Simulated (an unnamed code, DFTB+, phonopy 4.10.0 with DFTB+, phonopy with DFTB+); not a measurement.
# CaPb3 (Pm-3m): a ladder of cost for phonons, part 3 of 3

Wanted: phonons of CaPb3 (Pm-3m) from tight binding beside DFT, with their cost.

unnamed code; DFT PBEsol, scalar-relativistic, plane waves, PAW (first level; the others are named where they enter).

So far, highest frequency (cm⁻¹): step 5 (linear response in the unnamed code) 155.

The database entry behind the starting cell is an old determination (1935), so it need not match the best structure at ambient conditions.

### 8. From forces to phonons, DFTB+ GFN1-xTB (own cell) (continued)

Level of this step: GFN1-xTB tight binding, periodic (phonopy 4.10.0 with DFTB+).

The phonon density of states has structure finer than the step of the table below, so its rows give means over 20 cm⁻¹, whole bins alone (the curve runs from -38.3 to 230 cm⁻¹). Peaks (cm⁻¹: height): Ca 154.3: 0.0800, 166.2: 0.0704, 179.7: 0.0729, 194.9: 0.0740, 205.1: 0.0806, 211.8: 0.0826; Pb 58.0: 0.207, 78.3: 0.280.

Phonopy on the run's constants, 13x13x13 mesh, Gaussian sigma 2.0 cm-1. Phonon density of states against wavenumber; means over each step; values in 1/cm⁻¹/cell:

| wavenumber (cm⁻¹) | Ca | Pb |
| --- | --- | --- |
| -20 | 8.2e-5 | 7.1e-4 |
| 0 | 3.3e-5 | 3.4e-4 |
| 20 | 4.5e-4 | 0.00558 |
| 40 | 0.00157 | 0.0434 |
| 60 | 0.00309 | 0.176 |
| 80 | 0.00301 | 0.191 |
| 100 | 4.0e-5 | 0.0250 |
| 120 | 0 | 0 |
| 140 | 0.00431 | 4.1e-4 |
| 160 | 0.0471 | 0.00461 |
| 180 | 0.0239 | 0.00128 |
| 200 | 0.0488 | 0.00150 |
| 220 | 0.0176 | 4.6e-4 |

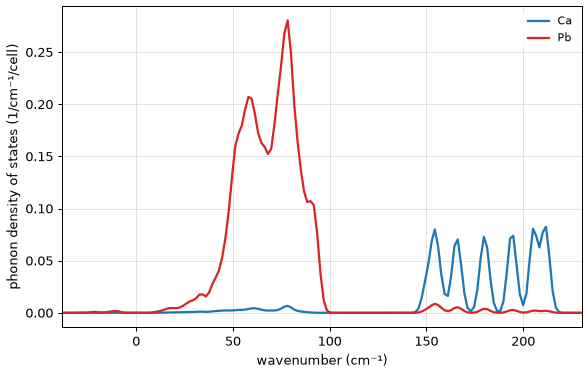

Phonon density of states, plotted against wavenumber.

The thermal lines of the log leave the imaginary modes out and are not taken as results.

The highest mode goes from 155 cm⁻¹ in the first level to 215 cm⁻¹, in a cell 6.0 % smaller. An imaginary mode of 28i cm⁻¹ appears.

### 9. The two compared: unnamed-code PBEsol and DFTB+ GFN1-xTB (own cell)

Modes are matched by rank at each shared wavevector, so modes of unlike symmetry can be paired where their order differs.

Numbers from this step:

```yaml
root_mean_square_difference: 29.94 cm⁻¹
largest_difference: 69.82 cm⁻¹
root_mean_square_difference_on_the_path: 25.9 cm⁻¹
largest_difference_on_the_path: 69.8 cm⁻¹
```

The 12 of 45 modes that differ most. Frequencies side by side:

| q (reciprocal lattice) | mode | unnamed-code PBEsol (cm⁻¹) | DFTB+ GFN1-xTB (own cell) (cm⁻¹) |
| --- | --- | --- | --- |
| 0 0 0 | 4 | 24.82 | -28.34 |
| 0 0 0 | 5 | 24.82 | -28.34 |
| 0 0 0 | 6 | 24.82 | -28.34 |
| 0 0 -0.5 | 10 | 118.8 | 149.4 |
| 0 0 -0.5 | 12 | 141.7 | 211.5 |
| 0 -0.5 -0.5 | 11 | 142.1 | 211.6 |
| 0 -0.5 -0.5 | 12 | 142.1 | 211.6 |
| -0.5 -0.5 -0.5 | 6 | 52.11 | 76.6 |
| -0.5 -0.5 -0.5 | 7 | 52.11 | 76.6 |
| -0.5 -0.5 -0.5 | 10 | 155 | 214.8 |
| -0.5 -0.5 -0.5 | 11 | 155 | 214.8 |
| -0.5 -0.5 -0.5 | 12 | 155 | 214.8 |

Lines: unnamed-code PBEsol. Phonon branches along the path, in cm⁻¹:

| point | branch 1 | branch 2 | branch 3 | branch 4 | branch 9 | branch 10 | branch 11 | branch 12 |
| --- | --- | --- | --- | --- | --- | --- | --- | --- |
| Γ | 0 | 0 | 0 | 25 | 55 | 153 | 153 | 153 |
| X | 44 | 44 | 51 | 51 | 72 | 119 | 142 | 142 |
| M | 44 | 48 | 54 | 54 | 79 | 130 | 142 | 142 |
| Γ | 0 | 0 | 0 | 25 | 55 | 153 | 153 | 153 |
| R | 37 | 37 | 45 | 45 | 77 | 155 | 155 | 155 |
| X | 44 | 44 | 51 | 51 | 72 | 119 | 142 | 142 |
| R | 37 | 37 | 45 | 45 | 77 | 155 | 155 | 155 |
| M | 44 | 48 | 54 | 54 | 79 | 130 | 142 | 142 |

The same for DFTB+ GFN1-xTB (own cell):

| point | branch 1 | branch 2 | branch 3 | branch 4 | branch 9 | branch 10 | branch 11 | branch 12 |
| --- | --- | --- | --- | --- | --- | --- | --- | --- |
| Γ | -28 | -28 | -28 | 0 | 58 | 156 | 156 | 156 |
| X | 47 | 47 | 61 | 61 | 85 | 149 | 149 | 212 |
| M | 48 | 57 | 75 | 75 | 95 | 149 | 212 | 212 |
| Γ | -28 | -28 | -28 | 0 | 58 | 156 | 156 | 156 |
| R | 46 | 46 | 46 | 53 | 83 | 215 | 215 | 215 |
| X | 47 | 47 | 61 | 61 | 85 | 149 | 149 | 212 |
| R | 46 | 46 | 46 | 53 | 83 | 215 | 215 | 215 |
| M | 48 | 57 | 75 | 75 | 95 | 149 | 212 | 212 |

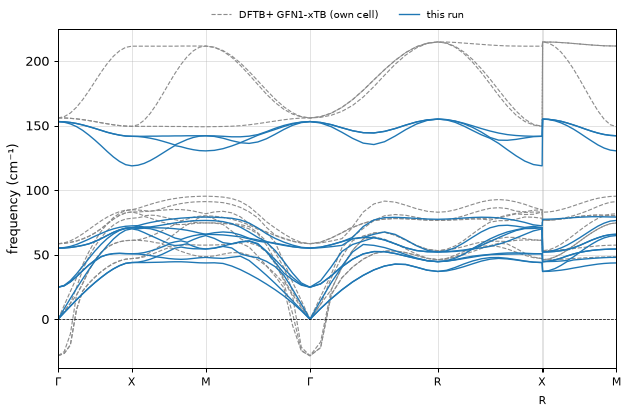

Phonon branches along the path; dashed: DFTB+ GFN1-xTB (own cell).

Differences on the mesh leave out the acoustic modes at Γ and count each listed wavevector once.

The largest difference on the solved modes is 69.8 cm⁻¹, 45 % of the first level's highest frequency, between 142 and 212 cm⁻¹ as paired by rank.

### 10. All levels side by side

Results are set side by side.

No LO-TO term in any row. Ladder, by row:

| level | volume (Å³/atom) | highest (cm⁻¹) | mean of the real modes (cm⁻¹) | deepest imaginary point, path included (cm⁻¹; 0: none) | zero-point energy (eV/cell) | CPU time (s) |
| --- | --- | --- | --- | --- | --- | --- |
| unnamed-code PBEsol | 28.78 | 155 | 77.5 | 0 | 0.05765 | 798.1 |
| DFTB+ GFN1-xTB (own cell) | 27.06 | 214.8 | 96.6 | -28.3 | – | – |

The highest mode spans 155.0 to 214.8 cm⁻¹ over the rows.

### 11. Outcome

* space group after relaxation: Pm-3m
* volume per atom: 28.8 Å³
* highest optical zone-centre mode (no LO-TO term) (first level): 153.1 cm⁻¹
* lowest mode on the q mesh (acoustic ones at the zone centre apart) (first level): 24.8 cm⁻¹
* zero-point energy per atom (first level): 14.4 meV
* heat capacity at 300 K (first level): 24.6 J/(mol atoms K)
* highest frequency, unnamed-code PBEsol: 155 cm⁻¹
* highest frequency, DFTB+ GFN1-xTB (own cell): 214.8 cm⁻¹

**Reading.** Each in its own relaxed cell, DFTB+ GFN1-xTB misses unnamed-code PBEsol by 19 % of its highest frequency (root mean square). With unnamed-code PBEsol, CaPb3 is stable on the wavevectors solved, and its spectrum reaches 155 cm⁻¹. Imaginary modes count as negative numbers here; near zero a small change of the force constants moves a frequency far, so these shares overstate differences in soft modes and another measure could rank the levels otherwise. Where modes are paired by rank, a crossing of modes can hide larger changes than these shares show. Run on this crystal but set aside and not shown: DFTB+ GFN1-xTB (far from the first level; it missed the first level by 42 % in the root mean square); DFTB+ GFN2-xTB (far from the first level; it missed the first level by 40 % in the root mean square). On stability, DFTB+ GFN1-xTB (own cell) disagrees with the reference. Fitted and semiempirical models are trusted only near the systems that they were fitted to. These are harmonic frequencies at zero temperature: anharmonic shifts and linewidths and thermal expansion are left out. Spin-orbit coupling is left out, which can matter for the heavy elements here. In a metal the frequencies hang on the k mesh and the smearing, most of all near Kohn anomalies.

Measured cost of this study's runs, whether or not they are used above (CaPb3), all on 2 threads of AMD EPYC 7R43 (Zen 3), shared host:

| program | run | level | atoms | k-mesh | cutoff | q-mesh | supercell | runs | wall time |
| --- | --- | --- | --- | --- | --- | --- | --- | --- | --- |
| unnamed code | SCF | PBEsol | 4 | 4×4×4 | 420 eV | – | – | 1 | 1.3 s |
| unnamed code | cell relaxation | PBEsol | 4 | 8×8×8 | 420 eV | – | – | 2 | 7.9 to 14 s each |
| unnamed code | DFPT phonons | PBEsol | 4 | 8×8×8 | 420 eV | 2×2×2 | – | 1 | 6.7 min |

[Host names and launcher messages were left out of these logs when they were recorded.]

[Logs are printed without paths, hosts, clocks, repeated set-up lines and the standing remarks that a program may print on its own settings, such as how far it seeks lower states.]

[Hosts, paths, dates, database ids (printed as entryN), source tags and the programs' standing remarks are cut or masked in the printed files.]
